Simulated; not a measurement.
# Charge states of V_P in BP

A P vacancy (V_P) in BP (F4̄3m), in a supercell of 54 atoms. The total energies were computed with HSE06. Formation energies are given under B-rich conditions. Each straight piece belongs to one charge state, whose charge is the slope; dots mark the transition levels.

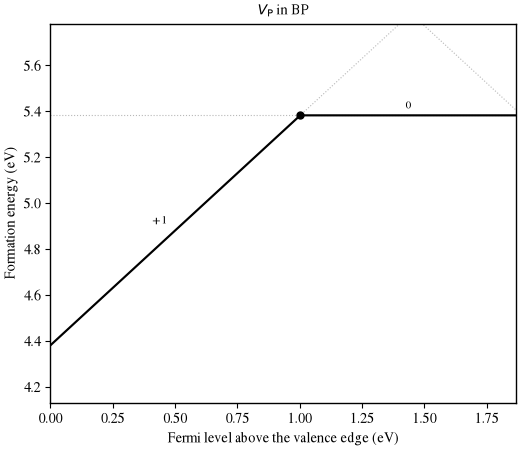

As the Fermi level rises through the gap, the lowest state goes +1 → 0. The transition level is ε(+1/0) = 1.00 eV above the valence edge. ε(0/−1) lies less than 0.2 eV outside the gap, too little to rule it out inside.

| charge state | formation energy at the valence edge (eV) | at the conduction edge (eV) |
| --- | --- | --- |
| +1 | 4.38 | 6.25 |
| 0 | 5.38 | 5.38 |
| −1 | 7.27 | 5.41 |

Charge states from +3 to −1 were run. In charge states +3 and +2 carriers would sit in a band of the host, so they are left out. The corrections for finite cell size reach 0.64 eV. The gap is 1.87 eV in HSE06. Compounds other than the host aren't considered in these limits.

Measured cost of this study's runs, whether or not they are used above, all on 4 threads of Arm Neoverse V1, shared host:

| run | level | formula | atoms | charge | k-mesh | cutoff | wall time |
| --- | --- | --- | --- | --- | --- | --- | --- |
| relaxation of atoms | HSE06 | B27P26 | 53 | -1 | 1×1×1 | 420 eV | 5.2 min |
| relaxation of atoms | HSE06, spin-polarised | B27P26 | 53 | 0 | 1×1×1 | 420 eV | 7.6 min |
| relaxation of atoms | HSE06 | B27P26 | 53 | +1 | 1×1×1 | 420 eV | 3.4 min |
| relaxation of atoms | HSE06, spin-polarised | B27P26 | 53 | +2 | 1×1×1 | 420 eV | 7.8 min |
| relaxation of atoms | HSE06 | B27P26 | 53 | +3 | 1×1×1 | 420 eV | 11 min |
| relaxation of atoms | HSE06 | BP | 2 | 0 | 3×3×3 | 420 eV | 3.6 s |
| SCF, from a saved state | HSE06 | B27P26 | 53 | -1 | 2×2×2 | 420 eV | 4.4 min |
| SCF and fields at the nuclei, from a saved state | HSE06, spin-polarised | B27P26 | 53 | 0 | 2×2×2 | 420 eV | 6.3 min |
| SCF, from a saved state | HSE06 | B27P26 | 53 | +1 | 2×2×2 | 420 eV | 2.7 min |
| SCF and fields at the nuclei, from a saved state | HSE06, spin-polarised | B27P26 | 53 | +2 | 2×2×2 | 420 eV | 13 min |
| SCF, from a saved state | HSE06 | B27P26 | 53 | +3 | 2×2×2 | 420 eV | 8.2 min |
| SCF and bands | HSE06 | BP | 2 | 0 | 6×6×6 | 420 eV | 3.2 min |
| place-levels (post-processing) | HSE06 | B27P26 | 53 | 0 | – | – | 0.29 s |

Each time is that of one step. Some steps read the files of earlier runs, which need not all be listed here.
